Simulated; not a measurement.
# CH₃Ga (triplet): one geometry, many settings at a displaced geometry (v2)

Aim: run CH₃Ga (triplet) at one geometry under a spread of methods and options, and see what each costs and gives.

Method: the settings change from run to run; program: unnamed code, Gaussian basis.

27 further runs of the same task are left out: 1 for a known fault of the program, 11 that didn't finish, 15 set aside as unsound or not needed.

### Step 1. The system

The geometry is a PBE0/def2-TZVP stationary point (not a proven minimum) with its atoms shifted at random (size 0.100 Å). No spin-orbit coupling is included. The filled d shell of Ga may be among the frozen orbitals whatever the setting's name suggests; the logs give the count.

5 atoms, charge 0, spin multiplicity 3.

Atoms are counted from 1 here; the program's logs count them from 0.

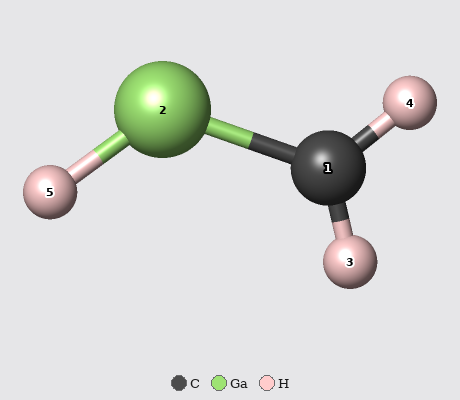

The geometry (carbon dark grey, gallium green, hydrogen pink); atoms are numbered from 1 in the order of the file.

Coordinates:

```xyz
5

C     0.1380    0.0785    1.6169
Ga   -0.0268   -0.0328   -0.3242
H     0.0498    1.0051    2.1531
H     0.1329   -0.8690    2.2924
H     0.0298    1.1997   -1.2859
```

### Step 2. HF/cc-pVDZ

File in.yaml:

```yaml
crystal:
  periodic: [false, false, false]
  atoms:
    - {symbol: C, position_ang: [0.138026, 0.078492, 1.616864]}
    - {symbol: Ga, position_ang: [-0.026848, -0.032832, -0.324201]}
    - {symbol: H, position_ang: [0.049772, 1.005091, 2.153083]}
    - {symbol: H, position_ang: [0.132881, -0.868955, 2.292365]}
    - {symbol: H, position_ang: [0.029822, 1.199690, -1.285919]}
basis:
  gaussian: {orbitals: cc-pVDZ}
magnetization: {spin_polarized: true, initial_magnetization: 2}
hamiltonian: {xc: hf}
scf: {lower_state_search: off}
output: {forces: true, orbitals: {seedname: orbitals}}
```

Command:

```
$ dft run in.yaml --threads 1 --pin off --events-out ev --progress --plain --max-ram 2393MiB
```

Output:

```text
Functional definition: HF
  name "HF"
  cite "Fock, Z. Phys. 61, 126 (1930) doi:10.1007/BF01340294"
  parent pbe
  exchange = exact_x
  correlation = 0
these checks for a lower state are left out or cut short: stability, starts, cluster_reference, orbital_swaps, neighbouring_geometries, increment
584 factors; integrals over basis functions are off by at most 1.3e-3 eV
mean field evaluation 1: about -53407.6125 eV, gradient 1.2e1 eV
mean field evaluation 2: about -53407.6350 eV, gradient 1.2e1 eV
mean field evaluation 4: about -53408.9209 eV, gradient 1.8e0 eV
mean field evaluation 8: about -53408.9795 eV, gradient 2.2e-1 eV
mean field -53408.98103824 eV, -1962.7438512476 hartree, gradient 5.4e-6 eV, S^2 2.014056; 0 other end points of the search recorded, 0 dependent functions left out
the calculation of the forces begins
reference -53408.98103824 eV, -1962.7438512476 hartree; 21, 19 occupied and 35, 37 virtual orbitals, 584 factors
Total energy: -53408.98103824 eV, -1962.7438512476 hartree
Atom 0 at     0.138026     0.078492     1.616864 Å, force    -0.289333    -2.159185     1.154134 eV/Å
Atom 1 at    -0.026848    -0.032832    -0.324201 Å, force     0.106791    -0.619028    -0.224816 eV/Å
Atom 2 at     0.049772     1.005091     2.153083 Å, force     0.139763     0.439516     0.449069 eV/Å
Atom 3 at     0.132881    -0.868955     2.292365 Å, force     0.076153     1.919569    -1.267301 eV/Å
Atom 4 at     0.029822     1.199690    -1.285919 Å, force    -0.033374     0.419128    -0.111086 eV/Å
Dipole moment:    -0.032855    -0.001826     0.145441 e Å
Checks for a lower state left out: stability, starts, cluster_reference, orbital_swaps, neighbouring_geometries, increment
```

Wall time 0.72 s (1 thread of Arm Neoverse V2, shared host).

From the report: ⟨S²⟩ of the determinant 2.014 (pure triplet: 2.00).

### Step 3. CCSD on UHF/cc-pVDZ

Changes to in.yaml since step 2:

```diff
@@ -11,4 +11,3 @@
 magnetization: {spin_polarized: true, initial_magnetization: 2}
-hamiltonian: {xc: hf}
-scf: {lower_state_search: off}
-output: {forces: true, orbitals: {seedname: orbitals}}
+correlation: {method: ccsd, electrons: outside_noble_gas}
+accuracy: high
```

Launched as before.

Output:

```text
Functional definition: HF
  name "HF"
  cite "Fock, Z. Phys. 61, 126 (1930) doi:10.1007/BF01340294"
  parent pbe
  exchange = exact_x
  correlation = 0
1225 factors; integrals over basis functions are off by at most 4.4e-9 eV
mean field evaluation 1: about -53407.6043 eV, gradient 1.2e1 eV
mean field evaluation 2: about -53407.6348 eV, gradient 1.2e1 eV
mean field evaluation 4: about -53408.9208 eV, gradient 1.8e0 eV
mean field evaluation 8: about -53408.9796 eV, gradient 2.2e-1 eV
mean field evaluation 16: about -53408.9812 eV, gradient 7.6e-8 eV
mean field evaluation 32: about -53406.5112 eV, gradient 2.6e-1 eV
mean field evaluation 64: about -53405.0562 eV, gradient 1.4e-1 eV
mean field evaluation 96: about -53406.5150 eV, gradient 2.9e-2 eV
mean field -53408.98118383 eV, -1962.7438565981 hartree, gradient 7.6e-8 eV, S^2 2.014056; 1 other end points of the search recorded, 0 dependent functions left out
determinant -53408.98118383 eV, -1962.7438565981 hartree, with singles and doubles -53414.32992252 eV, -1962.9404191196 hartree
determinant -53406.51504790 eV, -1962.6532277744 hartree, with singles and doubles -53411.96881211 eV, -1962.8536499122 hartree
15 core orbitals not correlated: weight in the atoms' cores, before any rotation towards them, 0.995 or more for the frozen orbitals, at most 0.006 for the correlated occupied ones
reference -53408.98118383 eV, -1962.7438565981 hartree; 6, 4 occupied and 35, 37 virtual orbitals, 1225 factors
second order -4.48902776 eV of doubles, -0.00000000 eV of singles
cycle   1  -5.34874619 eV  change   -7.5e-6 eV  update   5.0e-4
cycle   2  -5.34875452 eV  change   -8.3e-6 eV  update   3.3e-4
cycle   3  -5.34871771 eV  change    3.7e-5 eV  update   1.4e-4
cycle   4  -5.34871087 eV  change    6.8e-6 eV  update   6.7e-5
cycle   5  -5.34876996 eV  change   -5.9e-5 eV  update   2.4e-5
cycle   6  -5.34878719 eV  change   -1.7e-5 eV  update   1.3e-5
cycle   7  -5.34877275 eV  change    1.4e-5 eV  update   5.8e-6
cycle   8  -5.34876825 eV  change    4.5e-6 eV  update   1.7e-6
cycle   9  -5.34876845 eV  change   -2.0e-7 eV  update   6.1e-7
cycle  10  -5.34876889 eV  change   -4.4e-7 eV  update   2.4e-7
cycle  11  -5.34876899 eV  change   -1.0e-7 eV  update   1.2e-7
cycle  12  -5.34876898 eV  change    1.2e-8 eV  update   6.4e-8
cycle  13  -5.34876896 eV  change    1.3e-8 eV  update   3.7e-8
cycle  14  -5.34876894 eV  change    2.9e-8 eV  update   2.5e-8
cycle  15  -5.34876893 eV  change    2.1e-9 eV  update   1.9e-8
cycle  16  -5.34876903 eV  change   -9.4e-8 eV  update   6.4e-8
cycle  17  -5.34876905 eV  change   -2.5e-8 eV  update   2.0e-8
cycle  18  -5.34876906 eV  change   -5.1e-9 eV  update   7.6e-9
cycle  19  -5.34876906 eV  change   1.5e-10 eV  update   3.9e-9
cycle  20  -5.34876906 eV  change   4.2e-10 eV  update   1.7e-9
cycle  21  -5.34876906 eV  change  -2.2e-10 eV  update  6.4e-10
Total energy: -53414.32995289 eV, -1962.9404202354 hartree
```

Run time: 5.5 s. Hardware: 1 thread of Arm Neoverse V2, shared host.

From the report: ⟨S²⟩ of the determinant 2.014 (pure triplet: 2.00); correlation -5.3488 eV; T1 0.015; largest double amplitude 0.03.

### Step 4. CASSCF(6,5)/6-31G*

Changes to in.yaml since step 3:

```diff
@@ -9,5 +9,6 @@
 basis:
-  gaussian: {orbitals: cc-pVDZ}
-magnetization: {spin_polarized: true, initial_magnetization: 2}
-correlation: {method: ccsd, electrons: outside_noble_gas}
+  gaussian: {orbitals: "6-31G*"}
+magnetization: {spin_polarized: false, initial_magnetization: 2}
+correlation: {active_space: {window: {electrons: 6, orbitals: 5}}}
 accuracy: high
+output: {forces: true}
```

The command is unchanged.

Output:

```text
Functional definition: HF
  name "HF"
  cite "Fock, Z. Phys. 61, 126 (1930) doi:10.1007/BF01340294"
  parent pbe
  exchange = exact_x
  correlation = 0
1091 factors; integrals over basis functions are off by at most 4.4e-9 eV
mean field evaluation 1: about -53400.8578 eV, gradient 1.4e1 eV
mean field evaluation 2: about -53400.8903 eV, gradient 1.4e1 eV
mean field evaluation 4: about -53401.8939 eV, gradient 2.5e0 eV
mean field evaluation 8: about -53401.9233 eV, gradient 1.7e-1 eV
mean field evaluation 16: about -53401.9235 eV, gradient 2.9e-8 eV
mean field -53401.92352241 eV, -1962.4844923249 hartree, gradient 2.9e-8 eV, S^2 2.000000; 0 other end points of the search recorded, 0 dependent functions left out
reference -53401.92352241 eV, -1962.4844923249 hartree; 21, 19 occupied and 35, 37 virtual orbitals, 1091 factors
state -53402.46023710 eV, -1962.5042162258 hartree
the calculation of the forces begins
Total energy: -53402.46023710 eV, -1962.5042162258 hartree
Atom 0 at     0.138026     0.078492     1.616864 Å, force    -0.341098    -1.376137     0.868880 eV/Å
Atom 1 at    -0.026848    -0.032832    -0.324201 Å, force     0.125108    -0.665886    -0.055320 eV/Å
Atom 2 at     0.049772     1.005091     2.153083 Å, force     0.179092     0.093788     0.273040 eV/Å
Atom 3 at     0.132881    -0.868955     2.292365 Å, force     0.071972     1.492356    -0.960400 eV/Å
Atom 4 at     0.029822     1.199690    -1.285919 Å, force    -0.035074     0.455879    -0.126201 eV/Å
Dipole moment:    -0.035498     0.021291     0.143020 e Å
```

Run time: 4.5 s. Hardware: 1 thread of Arm Neoverse V2, shared host.

From the report: 100 determinants; active occupations 2.00, 1.98, 1.00, 1.00, 0.02.

### Step 5. BCCD/def2-SVP

Changes to in.yaml since step 4:

```diff
@@ -9,6 +9,5 @@
 basis:
-  gaussian: {orbitals: "6-31G*"}
-magnetization: {spin_polarized: false, initial_magnetization: 2}
-correlation: {active_space: {window: {electrons: 6, orbitals: 5}}}
-accuracy: high
-output: {forces: true}
+  gaussian: {orbitals: def2-SVP}
+magnetization: {spin_polarized: true, initial_magnetization: 2}
+hamiltonian: {xc: {name: B3LYP}}
+correlation: {method: bccd, electrons: outside_noble_gas}
```

Same command.

Output:

```text
Functional definition: B3LYP
  name "B3LYP"
  cite "Stephens, Devlin, Chabalowski & Frisch, J. Phys. Chem. 98, 11623 (1994) doi:10.1021/j100096a001"
  cite "Becke, Phys. Rev. A 38, 3098 (1988) doi:10.1103/PhysRevA.38.3098"
  cite "Lee, Yang & Parr, Phys. Rev. B 37, 785 (1988) doi:10.1103/PhysRevB.37.785"
  cite "Vosko, Wilk & Nusair, Can. J. Phys. 58, 1200 (1980) doi:10.1139/p80-159"
  parameter a0 = 0.2
  parameter ax = 0.72
  parameter ac = 0.81
  exchange = (1 - a0 - ax)*slater_x + ax*b88_x + a0*exact_x
  correlation = (1 - ac)*vwn_rpa_c + ac*lyp_c
625 factors; integrals over basis functions are off by at most 1.1e-3 eV
mean field evaluation 1: about -53450.8131 eV, gradient 2.8e1 eV
mean field evaluation 2: about -53450.8457 eV, gradient 2.8e1 eV
mean field evaluation 4: about -53454.4435 eV, gradient 3.7e0 eV
mean field evaluation 8: about -53454.5625 eV, gradient 8.6e-2 eV
mean field evaluation 16: about -53454.5626 eV, gradient 3.2e-5 eV
mean field -53454.56258035 eV, -1964.4189420241 hartree, gradient 8.3e-6 eV, S^2 2.004275; 0 other end points of the search recorded, 0 dependent functions left out
15 core orbitals not correlated: weight in the atoms' cores, before any rotation towards them, 0.997 or more for the frozen orbitals, at most 0.005 for the correlated occupied ones
reference -53401.68762386 eV, -1962.4758232128 hartree; 6, 4 occupied and 40, 42 virtual orbitals, 625 factors
second order -4.71549393 eV of doubles, -0.24357873 eV of singles
cycle   1  -5.43397587 eV  change   -4.8e-1 eV  update   5.4e-2
cycle   2  -5.60351524 eV  change   -1.7e-1 eV  update   1.9e-2
cycle   3  -5.63492369 eV  change   -3.1e-2 eV  update   7.0e-3
cycle   4  -5.63552144 eV  change   -6.0e-4 eV  update   2.9e-3
cycle   5  -5.63519354 eV  change    3.3e-4 eV  update   9.5e-4
cycle   6  -5.63515380 eV  change    4.0e-5 eV  update   3.5e-4
cycle   7  -5.63515762 eV  change   -3.8e-6 eV  update   1.2e-4
cycle   8  -5.63515273 eV  change    4.9e-6 eV  update   4.5e-5
cycle   9  -5.63514373 eV  change    9.0e-6 eV  update   2.1e-5
cycle  10  -5.63513966 eV  change    4.1e-6 eV  update   9.7e-6
Total energy: -53407.32276351 eV, -1962.6829107755 hartree
```

Run time: 3.1 s. Hardware: 1 thread of Arm Neoverse V2, shared host.

From the report: ⟨S²⟩ of the determinant 2.004 (pure triplet: 2.00); correlation -5.6351 eV; largest double amplitude 0.03.

(Part 1 of 2 ends here.)
